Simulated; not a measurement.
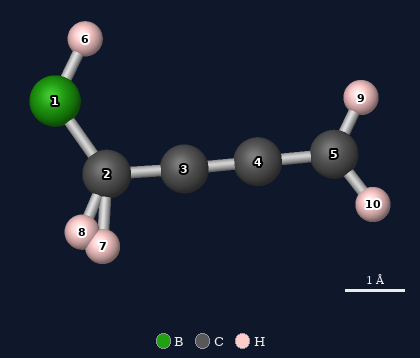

**Figure 1.** The structure (ball-and-stick view, seen at a tilt; atoms are numbered from 1 in the order of the input).

## C4H5B: single-point calculation

C4H5B, computed with RKS r2SCAN-d3bj/aug-cc-pVDZ.

Some settings of this run were made unusual or wrong on purpose. The geometry comes from this level: PBE0-D4/def2-TZVP. Figures and captions count atoms from 1; the log counts them from 0 in places.

Output:
```
Warning: the engine holds no damping parameters fitted to this dispersion correction and functional, so the run takes those fitted to r2scan beside the three-body term, which d3bj leaves out (hamiltonian.dispersion, under Limitations)
Functional definition: r2SCAN
  name "r2SCAN"
  cite "Furness, Kaplan, Ning, Perdew & Sun, J. Phys. Chem. Lett. 11, 8208 (2020) doi:10.1021/acs.jpclett.0c02405"
  cite "Furness, Kaplan, Ning, Perdew & Sun, J. Phys. Chem. Lett. 11, 9248 (2020) doi:10.1021/acs.jpclett.0c03077"
  parent r2scan
  parameter k0 = 0.174
  parameter k1 = 0.065
  parameter a1 = 4.9479
  exchange = r2scan_x(k0 = k0, k1 = k1, a1 = a1)
  correlation = r2scan_c
1427 factors; their error is unknown
mean field evaluation 1: about -4866.7731 eV, gradient 7.6e1 eV
mean field evaluation 2: about -4673.5020 eV, gradient 2.1e2 eV
mean field evaluation 4: about -4879.9266 eV, gradient 4.6e1 eV
mean field evaluation 8: about -4882.3353 eV, gradient 2.9e1 eV
mean field evaluation 16: about -4887.2600 eV, gradient 2.6e-1 eV
mean field evaluation 32: about -4887.2525 eV, gradient 3.3e-4 eV
mean field -4887.26016268 eV, -179.6034982747 hartree, gradient 1.7e-5 eV, S^2 0.000000; 3 other end points of the search recorded, 0 dependent functions left out
the calculation of the forces begins
reference -4887.26020680 eV, -179.6034998959 hartree; 17, 17 occupied and 143, 143 virtual orbitals, 1427 factors
Total energy: -4887.31301647 eV, -179.6054406155 hartree
Atom 0 at    -1.219529    -1.879526     0.464718 Å, force     1.150764     0.783422     2.278423 eV/Å
Atom 1 at     0.013973    -1.078836     0.895958 Å, force    -5.357861     0.828075    -6.277909 eV/Å
Atom 2 at     0.347410     0.038726     0.265392 Å, force     0.500501     0.715320     0.241108 eV/Å
Atom 3 at     0.634320     1.097269    -0.357962 Å, force    -0.307909    -0.591760     0.567688 eV/Å
Atom 4 at     0.933593     2.198304    -1.005811 Å, force     0.258232     1.020959    -0.675679 eV/Å
Atom 5 at    -1.883805    -1.488538    -0.448386 Å, force     0.289806    -0.232010    -0.274756 eV/Å
Atom 6 at     0.949503    -1.094984     1.722308 Å, force    31.997061    30.496099     0.646187 eV/Å
Atom 7 at     0.649503    -1.394984     1.722308 Å, force   -28.617717   -33.333173     3.715829 eV/Å
Atom 8 at     0.325661     2.547572    -1.835108 Å, force     0.245627    -0.213205    -0.665195 eV/Å
Atom 9 at     1.798312     2.796561    -0.734541 Å, force    -0.158505     0.526272     0.444304 eV/Å
Dipole moment:     0.678689     0.317075     0.085661 e Å
```

This output came from the following input.

The input:
```yaml
crystal:
  periodic: [false, false, false]
  atoms:
    - {symbol: B, position_ang: [-1.219529, -1.879526, 0.464718]}
    - {symbol: C, position_ang: [0.013973, -1.078836, 0.895958]}
    - {symbol: C, position_ang: [0.347410, 0.038726, 0.265392]}
    - {symbol: C, position_ang: [0.634320, 1.097269, -0.357962]}
    - {symbol: C, position_ang: [0.933593, 2.198304, -1.005811]}
    - {symbol: H, position_ang: [-1.883805, -1.488538, -0.448386]}
    - {symbol: H, position_ang: [0.949503, -1.094984, 1.722308]}
    - {symbol: H, position_ang: [0.649503, -1.394984, 1.722308]}
    - {symbol: H, position_ang: [0.325661, 2.547572, -1.835108]}
    - {symbol: H, position_ang: [1.798312, 2.796561, -0.734541]}
basis:
  gaussian: {orbitals: aug-cc-pVDZ, nuclear_model: gaussian}
hamiltonian: {xc: {name: r2SCAN}, dispersion: d3bj}
output: {forces: true}
```

Command:
```bash
dft run in.yaml --threads 2 --pin off --events-out ev --progress --plain --max-ram 4352MiB
```

Outcome:

```tsv
quantity	value
outcome	converged
total energy	−4887.3130 eV
mean-field energy	−4887.2602 eV
dispersion energy	−0.0528 eV
SCF solution under orbital rotations	stable
largest force (length of the vector)	44.207 eV/Å
dipole moment	3.62 D
hardware	2 threads of Arm Neoverse V2, 23 GiB of memory available, shared host
wall time	12 s (CPU time 23 s)
peak memory	0.21 GiB
```

Diagnosis:

A setting was made wrong on purpose: two atoms are placed far too close. The program still converged, but the numbers can't be taken as results for the intended system. The program warns: the dispersion correction has no parameters fitted for this combination and takes those fitted for r2SCAN with other terms.
